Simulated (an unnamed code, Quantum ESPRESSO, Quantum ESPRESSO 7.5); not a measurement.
# The work function of Ba(100), 7 layers, level by level

Wanted: work functions and the surface dipole of Ba(100), 7 layers at several levels, with their cost.

Method: plane-wave DFT, PBE, GBRV ultrasoft pseudopotentials (cross-check by the unnamed code with PAW datasets), in Quantum ESPRESSO 7.5.

**What experiment says.**

“Anisotropic work function of elemental crystals” (2019, arxiv:1902.07811) quotes from earlier work for Ba (polycrystalline sample, no single face): work function, loosely compared (polycrystalline sample, no single face) 2.53 eV.

**1. The structure**

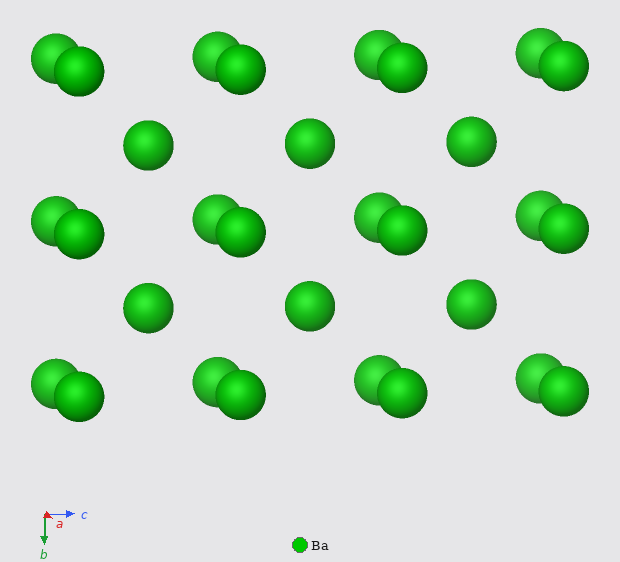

Start, viewed from the side, with the c axis across the page; barium green. 1×2×1 cells are drawn. Some periodic images of atoms are drawn too.

The cell holds 7 atoms: 7 Ba. Its edges and angles: a = 5.020 Å, b = 5.020 Å, c = 31.060 Å, α = 90.0°, β = 90.0°, γ = 90.0°. It derives from Ba. Vacuum lies along c.

**2. Relaxation with pw.x**

BFGS moves the free atoms until their forces fall under forc_conv_thr; those flagged 0 0 0 are held.

relax.in reads:

```
&control
  prefix = 'relax'
  outdir = './out'
  pseudo_dir = './pseudo'
  nstep = 40
  forc_conv_thr = 0.001
  calculation = 'relax'
/
&system
  ibrav = 0
  nat = 7
  ntyp = 1
  ecutwfc = 40
  ecutrho = 200
  occupations = 'smearing'
  smearing = 'mv'
  degauss = 0.02
/
&electrons
  conv_thr = 1e-07
  mixing_beta = 0.4
  electron_maxstep = 120
  mixing_mode = 'local-TF'
/
&ions
/
ATOMIC_SPECIES
  Ba  137.3270  ba_pbe_v1.uspp.F.UPF
CELL_PARAMETERS angstrom
  5.02000000000000 0.00000000000000 0.00000000000000
  0.00000000000000 5.02000000000000 0.00000000000000
  0.00000000000000 0.00000000000000 31.06000000000000
ATOMIC_POSITIONS crystal
  Ba  0.000000000000 0.000000000000 0.257566001288
  Ba  0.500000000000 0.500000000000 0.338377334192
  Ba  0.000000000000 0.000000000000 0.419188667096 0 0 0
  Ba  0.500000000000 0.500000000000 0.500000000000 0 0 0
  Ba  0.000000000000 0.000000000000 0.580811332904 0 0 0
  Ba  0.500000000000 0.500000000000 0.661622665808
  Ba  0.000000000000 0.000000000000 0.742433998712
K_POINTS automatic
  6 6 1 0 0 0
```

Launch:

```sh
$ OMP_NUM_THREADS=1 mpirun -n 4 pw.x -nk 2 -in relax.in > relax.out
```

What it wrote:

```text
Program PWSCF v.7.5 starts
[citation notice left out]

     Parallel version (MPI & OpenMP), running on       4 processor cores
     Number of MPI processes:                 4
     Threads/MPI process:                     1

     MPI processes distributed on     1 nodes
[...]
Current dimensions of program PWSCF are:
     Max number of different atomic species (ntypx) = 10
     Max number of k-points (npk) =  40000
     Max angular momentum in pseudopotentials (lmaxx) =  4
     Message from routine setup:
     using ibrav=0 with symmetry is DISCOURAGED, use correct ibrav instead

     K-points division:     npool     =       2
     R & G space division:  proc/nbgrp/npool/nimage =       2
     Subspace diagonalization in iterative solution of the eigenvalue problem:
     a serial algorithm will be used

     Parallelization info
     --------------------
     sticks:   dense  smooth     PW     G-vecs:    dense   smooth      PW
     Min         716     568    166               126130    90112   14008
     Max         717     569    167               126151    90133   14011
     Sum        1433    1137    333               252281   180245   28019

     Using Slab Decomposition

     bravais-lattice index     =            0
     lattice parameter (alat)  =       9.4864  a.u.
     unit-cell volume          =    5282.0862 (a.u.)^3
     number of atoms/cell      =            7
     number of atomic types    =            1
     number of electrons       =        70.00
     number of Kohn-Sham states=           42
     kinetic-energy cutoff     =      40.0000  Ry
     charge density cutoff     =     200.0000  Ry
     scf convergence threshold =      1.0E-07
     mixing beta               =       0.4000
     number of iterations used =            8  local-TF  mixing
     energy convergence thresh.=      1.0E-04
     force convergence thresh. =      1.0E-03
     Exchange-correlation= SLA  PW   PBE  PBE
                           (   1   4   3   4   0   0   0)
     nstep                     =           40

     celldm(1)=   9.486425  celldm(2)=   0.000000  celldm(3)=   0.000000
     celldm(4)=   0.000000  celldm(5)=   0.000000  celldm(6)=   0.000000

     crystal axes: (cart. coord. in units of alat)
               a(1) = (   1.000000   0.000000   0.000000 )
               a(2) = (   0.000000   1.000000   0.000000 )
               a(3) = (   0.000000   0.000000   6.187251 )

     reciprocal axes: (cart. coord. in units 2 pi/alat)
               b(1) = (  1.000000  0.000000  0.000000 )
               b(2) = (  0.000000  1.000000  0.000000 )
               b(3) = (  0.000000  0.000000  0.161623 )

     PseudoPot. # 1 for Ba read from file:
     ./pseudo/ba_pbe_v1.uspp.F.UPF
     Pseudo is Ultrasoft + core correction, Zval = 10.0
     Generated by new atomic code, or converted to UPF format
     Using radial grid of  907 points,  7 beta functions with:
                l(1) =   0
                l(2) =   0
                l(3) =   1
                l(4) =   1
                l(5) =   2
                l(6) =   2
                l(7) =   3
     Q(r) pseudized with  6 coefficients,  rinner =    1.700   1.700   1.700
                                                       1.700   1.700   1.700
                                                       1.700

     atomic species   valence    mass     pseudopotential
     Ba               10.00   137.32700     Ba( 1.00)

     16 Sym. Ops., with inversion, found

   Cartesian axes

     site n.     atom                  positions (alat units)
         1        Ba     tau(   1) = (   0.0000000   0.0000000   1.5936255  )
         2        Ba     tau(   2) = (   0.5000000   0.5000000   2.0936255  )
         3        Ba     tau(   3) = (   0.0000000   0.0000000   2.5936255  )
         4        Ba     tau(   4) = (   0.5000000   0.5000000   3.0936255  )
         5        Ba     tau(   5) = (   0.0000000   0.0000000   3.5936255  )
         6        Ba     tau(   6) = (   0.5000000   0.5000000   4.0936255  )
         7        Ba     tau(   7) = (   0.0000000   0.0000000   4.5936255  )

     number of k points=    10  Marzari-Vanderbilt smearing, width (Ry)=  0.0200
                       cart. coord. in units 2pi/alat
        k(    1) = (   0.0000000   0.0000000   0.0000000), wk =   0.0555556
        k(    2) = (   0.0000000   0.1666667   0.0000000), wk =   0.2222222
        k(    3) = (   0.0000000   0.3333333   0.0000000), wk =   0.2222222
        k(    4) = (   0.0000000  -0.5000000   0.0000000), wk =   0.1111111
        k(    5) = (   0.1666667   0.1666667   0.0000000), wk =   0.2222222
        k(    6) = (   0.1666667   0.3333333   0.0000000), wk =   0.4444444
        k(    7) = (   0.1666667  -0.5000000   0.0000000), wk =   0.2222222
        k(    8) = (   0.3333333   0.3333333   0.0000000), wk =   0.2222222
        k(    9) = (   0.3333333  -0.5000000   0.0000000), wk =   0.2222222
        k(   10) = (  -0.5000000  -0.5000000   0.0000000), wk =   0.0555556

     Dense  grid:   252281 G-vectors     FFT dimensions: (  45,  45, 270)

     Smooth grid:   180245 G-vectors     FFT dimensions: (  40,  40, 240)

     Estimated max dynamical RAM per process >     504.60 MB

     Estimated total dynamical RAM >       1.91 GB

     Check: negative core charge=   -0.000001

     Initial potential from superposition of free atoms

     starting charge      69.8950, renormalised to      70.0000

     negative rho (up, down):  6.641E-01 0.000E+00
     Starting wfcs are   91 randomized atomic wfcs

     total cpu time spent up to now is        3.9 secs

     per-process dynamical memory:   159.0 Mb

     Self-consistent Calculation

     iteration #  1     ecut=    40.00 Ry     beta= 0.40
     Davidson diagonalization with overlap
     ethr =  1.00E-02,  avg # of iterations =  1.8

     negative rho (up, down):  6.492E-01 0.000E+00

     total cpu time spent up to now is        9.2 secs

     total energy              =    -491.91828244 Ry
     estimated scf accuracy    <       1.41179569 Ry

     iteration #  2     ecut=    40.00 Ry     beta= 0.40
[...]
negative rho (up, down):  6.072E-01 0.000E+00

[...]
total energy              =    -491.82686067 Ry
     estimated scf accuracy    <       0.89392694 Ry

     iteration #  3     ecut=    40.00 Ry     beta= 0.40
[...]
negative rho (up, down):  6.256E-01 0.000E+00

[...]
total energy              =    -491.87187382 Ry
     estimated scf accuracy    <       0.09450729 Ry

[...]
number of bfgs steps    =   3
[...]
energy             new  =    -491.8742270229 Ry
[...]
new trust radius        =       0.0120183070 bohr
[...]
!    total energy              =    -491.87435622 Ry
[...]
Total force =     0.006212     Total SCF correction =     0.000070
[...]
number of bfgs steps    =   4
[...]
energy             new  =    -491.8743562176 Ry
[...]
new trust radius        =       0.0180274604 bohr
[...]
!    total energy              =    -491.87452444 Ry
[...]
Total force =     0.005197     Total SCF correction =     0.000094
[...]
number of bfgs steps    =   5
[...]
energy             new  =    -491.8745244433 Ry
[...]
new trust radius        =       0.0270411906 bohr
[...]
!    total energy              =    -491.87471935 Ry
[...]
Total force =     0.003647     Total SCF correction =     0.000039
[...]
number of bfgs steps    =   6
[...]
energy             new  =    -491.8747193490 Ry
[...]
new trust radius        =       0.0405617860 bohr
[...]
!    total energy              =    -491.87488346 Ry
[...]
Total force =     0.001326     Total SCF correction =     0.000066
[...]
number of bfgs steps    =   7
[...]
energy             new  =    -491.8748834582 Ry
[...]
new trust radius        =       0.0229316953 bohr
[...]
Self-consistent Calculation

     iteration #  1     ecut=    40.00 Ry     beta= 0.40
     Davidson diagonalization with overlap
     ethr =  1.00E-06,  avg # of iterations =  4.4

     negative rho (up, down):  6.222E-01 0.000E+00

     total cpu time spent up to now is      525.5 secs

     total energy              =    -491.87490691 Ry
     estimated scf accuracy    <       0.00049986 Ry

[...]
iteration #  8     ecut=    40.00 Ry     beta= 0.40
[...]
negative rho (up, down):  6.222E-01 0.000E+00

[...]
End of self-consistent calculation

          k = 0.0000 0.0000 0.0000 ( 22659 PWs)   bands (ev):

   -27.1921 -27.1921 -26.4836 -26.4593 -26.4420 -26.4159 -26.4110 -12.3820
   -12.3820 -12.2771 -12.2771 -12.2771 -12.2771 -11.7472 -11.7347 -11.7347
   -11.7265 -11.6741 -11.6640 -11.6640 -11.5753 -11.5753 -11.5642 -11.4854
   -11.4854 -11.4702 -11.4474 -11.4474  -0.2384   0.1040   0.6229   1.2365
     1.7872   1.9150   1.9438   2.0358   2.1395   2.5081   2.9747   3.0740
     3.0772   3.6340

          k = 0.0000 0.1667 0.0000 ( 22653 PWs)   bands (ev):

   -27.1914 -27.1914 -26.4788 -26.4560 -26.4415 -26.4179 -26.4144 -12.3817
   -12.3816 -12.2976 -12.2976 -12.2742 -12.2742 -11.7853 -11.7752 -11.7155
   -11.7152 -11.7056 -11.6516 -11.6329 -11.6108 -11.5744 -11.5222 -11.5097
   -11.4961 -11.4675 -11.4653 -11.4470   0.0101   0.3272   0.8032   1.3632
     1.8712   2.0428   2.0911   2.1095   2.2950   2.5878   2.9341   3.1151
     3.1363   3.4526

          k = 0.0000 0.3333 0.0000 ( 22547 PWs)   bands (ev):

   -27.1900 -27.1900 -26.4668 -26.4476 -26.4409 -26.4236 -26.4230 -12.3813
   -12.3812 -12.3375 -12.3375 -12.2685 -12.2685 -11.8387 -11.8313 -11.7528
   -11.7227 -11.6625 -11.6417 -11.6184 -11.6058 -11.5732 -11.5257 -11.5228
   -11.5140 -11.5110 -11.4564 -11.4516   0.6768   0.9071   1.2166   1.5375
     1.8259   2.0361   2.1159   2.4313   2.6214   2.8641   3.0254   3.1863
     3.2953   3.3060

          k = 0.0000-0.5000 0.0000 ( 22480 PWs)   bands (ev):

   -27.1893 -27.1893 -26.4575 -26.4423 -26.4408 -26.4291 -26.4290 -12.3813
   -12.3812 -12.3570 -12.3570 -12.2656 -12.2656 -11.8652 -11.8502 -11.7752
   -11.7353 -11.6564 -11.6009 -11.5986 -11.5890 -11.5849 -11.5575 -11.5572
   -11.5261 -11.4958 -11.4641 -11.4484   1.5061   1.5312   1.5359   1.5383
     1.5487   1.6725   1.6773   2.7367   2.7485   3.0630   3.1068   3.1431
     3.1594   3.1724

          k = 0.1667 0.1667 0.0000 ( 22621 PWs)   bands (ev):

   -27.1907 -27.1907 -26.4746 -26.4530 -26.4410 -26.4195 -26.4171 -12.3802
   -12.3802 -12.2950 -12.2950 -12.2947 -12.2947 -11.7781 -11.7767 -11.7681
   -11.7161 -11.6911 -11.6860 -11.6236 -11.5928 -11.5888 -11.5282 -11.5231
   -11.4937 -11.4792 -11.4584 -11.4500   0.2426   0.5476   1.0000   1.5323
     2.0260   2.1942   2.2234   2.2968   2.3759   2.6142   2.9018   3.0370
     3.1298   3.2777

          k = 0.1667 0.3333 0.0000 ( 22540 PWs)   bands (ev):

   -27.1893 -27.1893 -26.4643 -26.4457 -26.4405 -26.4241 -26.4239 -12.3779
   -12.3779 -12.3349 -12.3349 -12.2893 -12.2893 -11.8208 -11.8180 -11.7735
   -11.7240 -11.7166 -11.6677 -11.6214 -11.5959 -11.5884 -11.5444 -11.5284
   -11.4978 -11.4797 -11.4717 -11.4631   0.8563   1.1130   1.4511   1.7881
     2.0750   2.2294   2.2733   2.5012   2.6017   2.8397   2.9482   3.0495
     3.0856   3.1486

[...]
the Fermi energy is     2.3877 ev

!    total energy              =    -491.87490804 Ry
     estimated scf accuracy    <          6.6E-10 Ry
     smearing contrib. (-TS)   =       0.00075381 Ry
     internal energy E=F+TS    =    -491.87566185 Ry

     The total energy is F=E-TS. E is the sum of the following terms:
     one-electron contribution =   -1375.43202731 Ry
     hartree contribution      =     693.24530149 Ry
     xc contribution           =    -193.06866153 Ry
     ewald contribution        =     383.37972549 Ry

     convergence has been achieved in   8 iterations

     negative rho (up, down):  6.222E-01 0.000E+00

     Forces acting on atoms (cartesian axes, Ry/au):

     atom    1 type  1   force =     0.00000000    0.00000000    0.00014381
     atom    2 type  1   force =     0.00000000    0.00000000    0.00007064
     atom    3 type  1   force =     0.00000000    0.00000000   -0.00100163
     atom    4 type  1   force =     0.00000000    0.00000000    0.00000000
     atom    5 type  1   force =     0.00000000    0.00000000    0.00100163
     atom    6 type  1   force =     0.00000000    0.00000000   -0.00007064
     atom    7 type  1   force =     0.00000000    0.00000000   -0.00014381

     Total force =     0.000227     Total SCF correction =     0.000066
     SCF correction compared to forces is large: reduce conv_thr to get better values
     Energy error            =      2.5E-05 Ry
     Gradient error          =      1.4E-04 Ry/Bohr

     bfgs converged in   9 scf cycles and   8 bfgs steps
     (criteria: energy <  1.0E-04 Ry, force <  1.0E-03 Ry/Bohr)

     End of BFGS Geometry Optimization

     Final energy             =    -491.8749080433 Ry

     File ./out/relax.bfgs deleted, as requested
Begin final coordinates

ATOMIC_POSITIONS (crystal)
Ba               0.0000000000        0.0000000000        0.2562002584
Ba               0.5000000000        0.5000000000        0.3407419350
Ba               0.0000000000        0.0000000000        0.4191886671    0   0   0
Ba               0.5000000000        0.5000000000        0.5000000000    0   0   0
Ba               0.0000000000        0.0000000000        0.5808113329    0   0   0
Ba               0.5000000000        0.5000000000        0.6592580650
Ba               0.0000000000        0.0000000000        0.7437997416
End final coordinates

[...]
=------------------------------------------------------------------------------=
   JOB DONE.
=------------------------------------------------------------------------------=
```

It took 9.5 min on 4 MPI ranks of Arm Neoverse V2, shared host; peak memory 2.1 GiB.

The steps of the relaxation:

```
step  energy less that of the first step (eV)  largest force (eV/Å)
   1                                   0.0000                0.1248
   2                                  -0.0008                0.1193
   3                                  -0.0017                0.1157
   4                                  -0.0030                0.1085
   5                                  -0.0048                0.0978
   6                                  -0.0071                0.0822
   7                                  -0.0097                0.0583
   8                                  -0.0120                0.0224
   9                                  -0.0123                0.0037
```

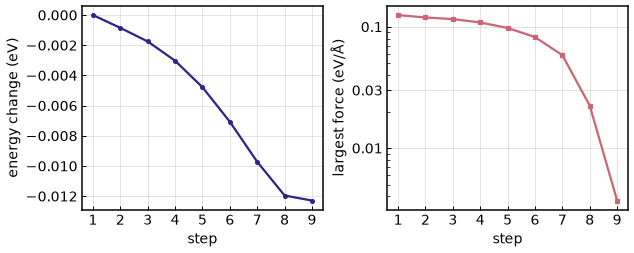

Energy and largest force along the relaxation.

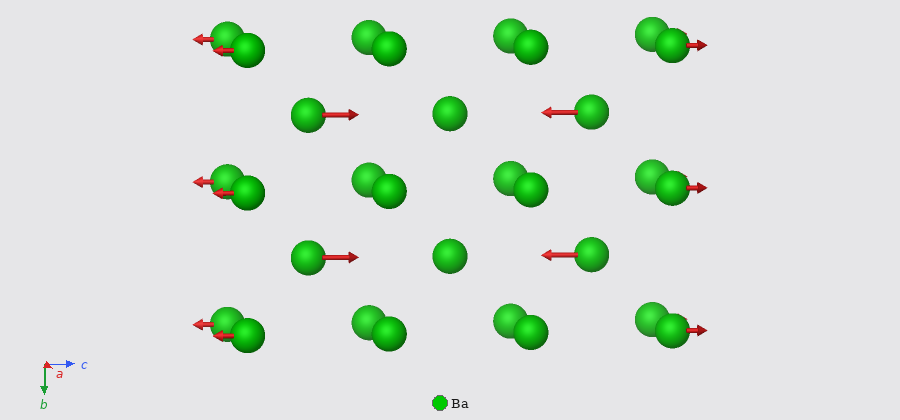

Displacements in the relaxation, exaggerated; the longest in the cell stands for 0.07 Å. 1×2×1 cells are drawn. Some periodic images of atoms are drawn too.

The atoms that moved most (Å):

```
atom     dx     dy      dz  length
 Ba6  0.000  0.000  -0.073   0.073
 Ba2  0.000  0.000   0.073   0.073
 Ba1  0.000  0.000  -0.042   0.042
 Ba7  0.000  0.000   0.042   0.042
```

The relaxation lowers the energy by 2 meV an atom. On the free atoms the largest force ends at 0.004 eV/Å.

Numbers from this step:

- free energy: -6692.2991 eV
- Fermi energy: 2.388 eV

[end of part 1 of 6]

[Logs are printed without paths, hosts, clocks, repeated set-up lines and the standing remarks that a program may print on its own settings, such as how far it seeks lower states.]

[Hosts, paths, dates, database ids (printed as entryN), source tags and the programs' standing remarks are cut or masked in the printed files.]

[Maps of the electrostatic potential energy from the unnamed code leave out the sawtooth potential of an applied field or a dipole correction, so their vacuum need not be flat; planar profiles and work functions include it.]
